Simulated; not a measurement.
# The self-interstitial S_i (6-fold void) in MgSc2S4 (Fd-3m) at charge −2, part 2 of 2

How does the lattice of MgSc2S4 (Fd-3m) respond to S_i (6-fold void) at charge −2, and which states lie at the filling edge? The model is a cell of 56 host atoms with 1 S put in.

Plane-wave PAW DFT, PBEsol; relaxation and single points of a defect supercell at fixed charge in a uniform background.

So far: Set-up; Geometry, PBEsol.

## 3. Single point

Level of this step: plane-wave PAW DFT, PBEsol; single point of a charged defect supercell on the structure relaxed with PBEsol.

Defect states can disperse in a cell of this size, so the energy is taken again at a 2×2×2 shifted mesh, on the relaxed structure. This run also reports how far each state near the gap is spread.

The sampling is now a 2×2×2 shifted mesh.

qm2.point/input.yaml

```yaml
crystal:
  checkpoint: "../qm2.relax.run"
  host: checkpoint
total_charge: -2
basis:
  ecutwfc: 420
  xc_grid: 2
hamiltonian:
  xc: pbesol
kpoints:
  mp_grid: { grid: [2, 2, 2], shift: [0.5, 0.5, 0.5] }
scf:
  occupations: { method: fermi_dirac, width: 0.01 }
  max_iter: 100
output:
  forces: true
  eigenvalues: true
  charged_corrections:
    epsilon: 6.61
    static_epsilon: 15.67
    defect_position: [0.25, 0.25, 0.007651]
  eigenstates: { localisation: true }
  populations: true
  band_densities: [{ bands: [v1, v1] }, { bands: [c1, c1] }]
  write_density: true
  write_potential: true
  volumetric_format: npy
checkpoint:
  read: "../qm2.relax.run"
  write: "../qm2.point.run"
  compress: false
  write_wavefunctions: false
  write_every: 100000
```

Run with:

```
dft run input.yaml --threads 4 --pin off --max-ram 14131MiB --backend cpu --events-out ev --progress --plain --runs-dir out
```

Numbers of over 12 decimals in the logs are rounded to 6 here.

Log:

```text
[...]
crystal.checkpoint: the structure is that of <dir>, a `relax` run, at its step 12: its result, under pbesol at a charge of -2 e; 57 atoms read, 0 with a starting moment; crystal.structure_sha256 for this input is
[...]
Crystal: 57 atoms, lattice volume = 1184.527 Å³
Basis set: ecut = 420 eV, 23031 PW (Γ), exchange–correlation on 144×144×144 points (8 copies of the dense FFT grid, shifted against one another)
Bands: 285, of which v1, the nominal top of the filled ones, is band 228 counted from 1 (227 counted from 0)
Symmetry: 1 space group operations
[...]
k-points: 4 of 8 (time reversal used)
[...]
SCF iter   7: F=-78365.474237 eV  HF=-78365.474237 eV  |F-HF|=8.09e-9  |Δ(HF+E_count)|=   5.51e-8  Δρ=1.37e-6  dr2=3.76e-8  ethr=2.19e-11  ⟨swp⟩=10.2  Hψ=6916  notcnv=0
SCF 1 converged in 7 iterations: F = -78365.474237 eV  dr2 = 3.76e-8
[...]
SCF converged after 7 iterations
Free energy (F): -78365.474237 eV
[...]
Internal energy: -78365.474237 eV  (E = F + TS)
E sigma→0 (E₀):  -78365.474237 eV
Fermi energy:    7.499140 eV
[...]
--- Forces (eV/Å), atoms counted from 1 ---
  atom   1  Mg    -0.00740189    -0.00665347    -0.00334633
  atom   2  Mg    -0.00664964    -0.00152938    -0.00858266
  [... 1 atom left out ...]
  atom   4  Mg     0.00014555    -0.00137144     0.00323357
  atom   5  Mg     0.00805658     0.00919684    -0.00442714
  [... 11 atoms left out ...]
  atom  17  Sc     0.04634684     0.04025084    -0.00325673
  [... 3 atoms left out ...]
  atom  21  Sc     0.04661426     0.04149397    -0.00629247
  [... 3 atoms left out ...]
  atom  25  S     -0.00978380    -0.05628933     0.03041421
  [... 3 atoms left out ...]
  atom  29  S     -0.05165843    -0.04147553    -0.02968477
  [... 19 atoms left out ...]
  atom  49  S     -0.00073963    -0.00004029    -0.00913036
  [... 3 atoms left out ...]
  atom  53  S     -0.05793403    -0.00644427     0.03112738
  [... 3 atoms left out ...]
  atom  57  S      0.03943706     0.03132543     0.00325234
  max |Σ_I F_I| component: 2.46e-5 eV/Å
--- Charged-cell corrections in eV (Makov–Payne, q = -2.000 e, ε = 6.610 of the electrons, 15.670 with the ions) ---
[...]
E_corr1          = +1.168343  (monopole, q²α_M/2εL)
  F Makov-Payne    = n/a  (the rows are of the electrons' constant alone; dft place-levels tells what screens the charge)
[...]
--- Band table (eV) ---
[...]
[... further k-points left out ...]
--- Löwdin populations: 57 sites ---
  site symbol       q [e]
     0     Mg      8.5670
     1     Mg      8.5692
  [... 1 atom left out ...]
     3     Mg      8.5543
     4     Mg      8.5552
  [... 11 atoms left out ...]
    16     Sc     10.2545
  [... 3 atoms left out ...]
    20     Sc     10.2541
  [... 3 atoms left out ...]
    24      S      6.5880
  [... 3 atoms left out ...]
    28      S      6.5650
  [... 19 atoms left out ...]
    48      S      6.7326
  [... 3 atoms left out ...]
    52      S      6.5875
  [... 3 atoms left out ...]
    56      S      6.6389
  spilling = 0.005431 (of n_electrons = 456.000000)
--- Band densities, each state counted as filled ---
  window                                       electrons  max residual (eV)  cut levels
  bands: [v1, v1]                               2.000000             3.4e-9           0
  bands: [c1, c1]                               2.000000             1.3e-4           0
```

Run time: 80 s. Hardware: 4 threads of Arm Neoverse V2, shared host; peak memory 5.7 GiB.

Reading the cycles: dr2 is the Hartree energy of the density residual (eV), the measure of convergence; HF is the Harris–Foulkes estimate of the energy, which meets the free energy F at convergence.

Under PBEsol at a 2×2×2 shifted mesh the largest force component on this structure is 0.06 eV/Å.

From eigenstates.tsv, first k-point; energies on the run's zero. The participation number counts the atoms that a state is spread over, of 57; bands count from 0.

```tsv
spin	band	energy (eV)	occupation	participation	largest share on	share
both	222	5.761	2.00	28.8	S29	0.07
both	223	5.886	2.00	16.9	S57	0.18
both	224	5.947	2.00	37.3	S57	0.05
both	225	5.974	2.00	28.7	S29	0.10
both	226	6.604	2.00	8.1	S57	0.28
both	227	7.007	2.00	7.9	S57	0.28
both	228	7.986	0.00	32.5	Sc16	0.07
both	229	8.101	0.00	21.1	Sc16	0.12
both	230	8.160	0.00	21.3	Sc22	0.10
both	231	8.326	0.00	24.8	Sc20	0.09
both	232	8.405	0.00	26.7	Sc12	0.10
```

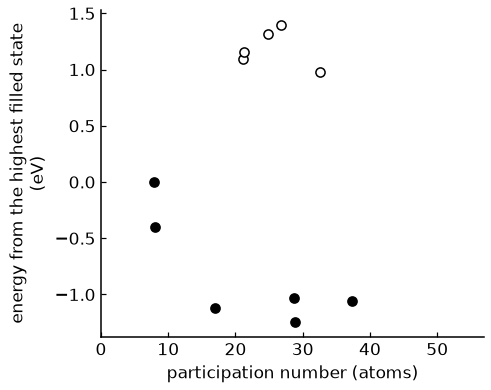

States next to the filling edge at the first k-point: energy against spread. Filled marks are occupied, open marks empty.

Under PBEsol at the first k-point of a 2×2×2 shifted mesh, the highest filled state is spread over 8 of 57 atoms, and the lowest empty one, 0.98 eV above it, is spread over 33 of 57 atoms.

Valence electrons by atom (Löwdin), nearest atoms first, with the excess over far atoms of the same element, which can also hold differences between inequivalent host sites (the log counts sites from 0):

```tsv
atom	distance from the centre (Å)	electrons	excess
S57	1.16	6.639	-0.082
Sc17	2.09	10.254	0.046
Sc21	2.09	10.254	0.045
S49	2.27	6.733	0.012
Mg5	2.50	8.555	-0.014
S25	2.69	6.588	-0.133
S53	2.70	6.587	-0.133
S29	2.90	6.565	-0.156
```

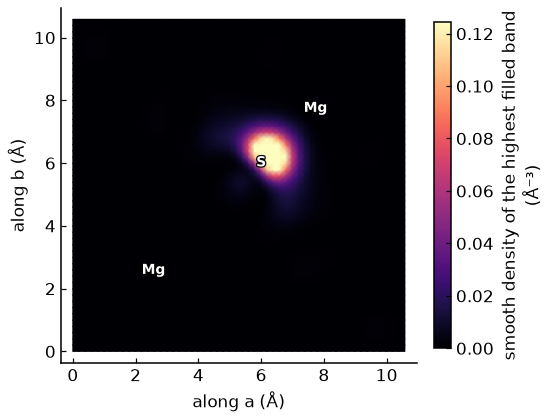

Smooth density of the highest filled band in the ab plane at fractional z = 0.008, through the centre, with atoms of Mg and S within 0.45 Å of it.

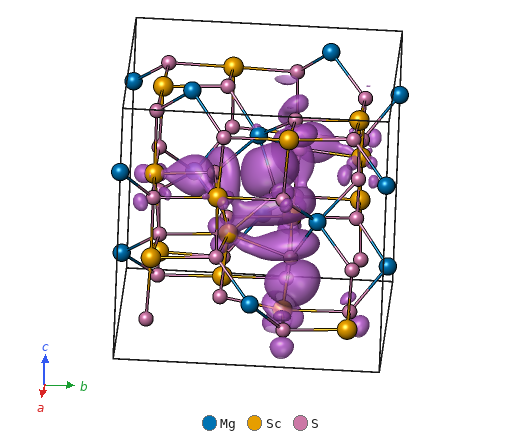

Surface of smooth density of the highest filled band = 0.0085 Å⁻³, which holds about 70 % of the integral of its size.

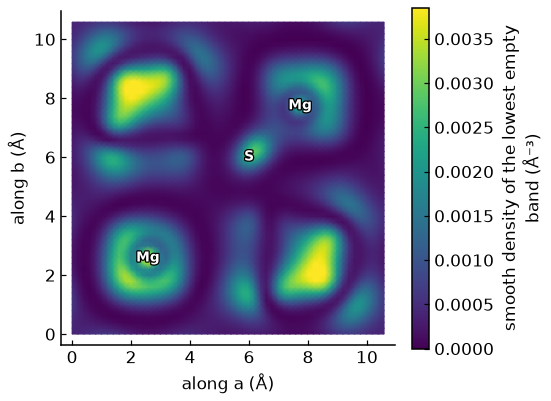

Smooth density of the lowest empty band in the ab plane at fractional z = 0.008, through the centre, with atoms of Mg and S within 0.45 Å of it.

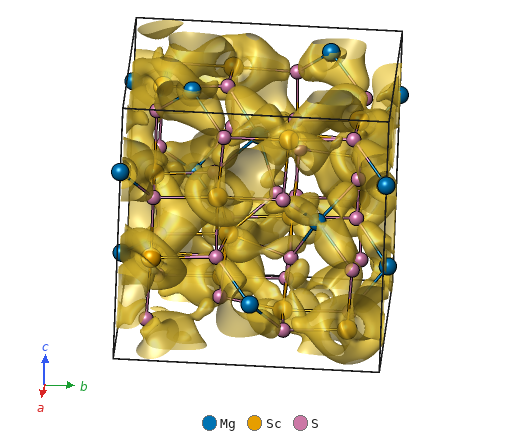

Surface of smooth density of the lowest empty band = 0.0021 Å⁻³, which holds about 70 % of the integral of its size.

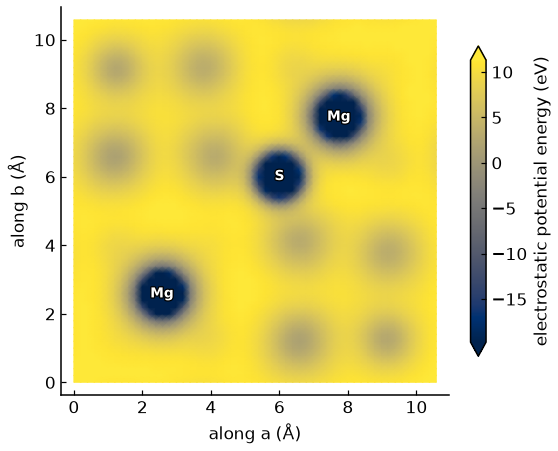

Electrostatic potential energy in the ab plane at fractional z = 0.008, through the centre, with atoms of Mg and S within 0.45 Å of it. With pseudopotentials it is smooth inside the atoms' cores, unlike the true potential.

From the caveats of place-levels on the PBEsol run of this state at a 2×2×2 shifted mesh, each cut to its opening words:

- charge −2: it parts from the run at its places by a charge that spreads by about 2.4 Å along one vector (1.8 Å or more is wide), by its potential at epsilon 6.61, taken [...]
- charge −2: the far atoms show a dipole or second moment of the defect's charge, for which the correction takes or leaves out 0.064 eV: further moments aren't read, and [...]
- charge −2: its displacements don't fall off away from the defect: farther atoms stand 0.04 Å off the host's places

## 4. Results

| Item | Value |
| --- | --- |
| charge | −2 |
| total moment | none, the run has no spin polarisation |
| energy gained in the first finished relaxation of this state as set up | 4.72 eV, from the start as set up |
| largest displacement from the places given at the start | 1.16 Å |
| neighbours of S57 | Mg 2.40, Sc 2.50, Sc 2.50, Mg 2.51, S 2.63, S 2.77, S 2.77 Å |
| highest filled state at the first k-point | spread over 8 of 57 atoms |
| lowest empty state at the first k-point | 0.98 eV above it, spread over 33 of 57 atoms |

What this shows: At charge −2 the cell relaxes by 4.72 eV from its start (a figure that depends in part on that start) in its first finished relaxation; after the last one (PBEsol) atoms stand up to 1.16 Å from the places given at the start; at the first k-point the highest filled state is spread over 8 of 57 atoms and the lowest empty one lies 0.98 eV above it. place-levels (PBEsol) holds charge −2 at 0 μB (lowest) and 2 μB (0.27 eV over the lowest), and puts (−1/−2) at 2.23 eV (with band filling) above the valence top, with a gap of 1.46 eV. The energy fell by 4.722 eV from the randomly displaced start; against the sites as typed, S57 ends farthest off, by 1.16 Å, once the mean shift is taken out. S57 ends 1.16 Å from where it was put, so the defect's name tells the start alone. Against a neutral run at the same places, place-levels reads the difference in charge as wide (2.38 Å where it is widest against the cell, wide from 1.83 Å); the carrier so read can be that of either run. What this leaves open: PBEsol makes the gap too small and tends to spread out bound carriers.

[Logs are printed without paths, hosts, clocks, repeated set-up lines and the standing remarks that a program may print on its own settings, such as how far it seeks lower states.]

[Hosts, paths, dates, database ids (printed as entryN), source tags and the programs' standing remarks are cut or masked in the printed files.]

[A defect's name tells the site on which it was built; relaxed atoms can leave that site.]

[For some hosts the program warned that the k-mesh of the response run may be too coarse for force constants and the static dielectric constant; such warnings are not shown here.]
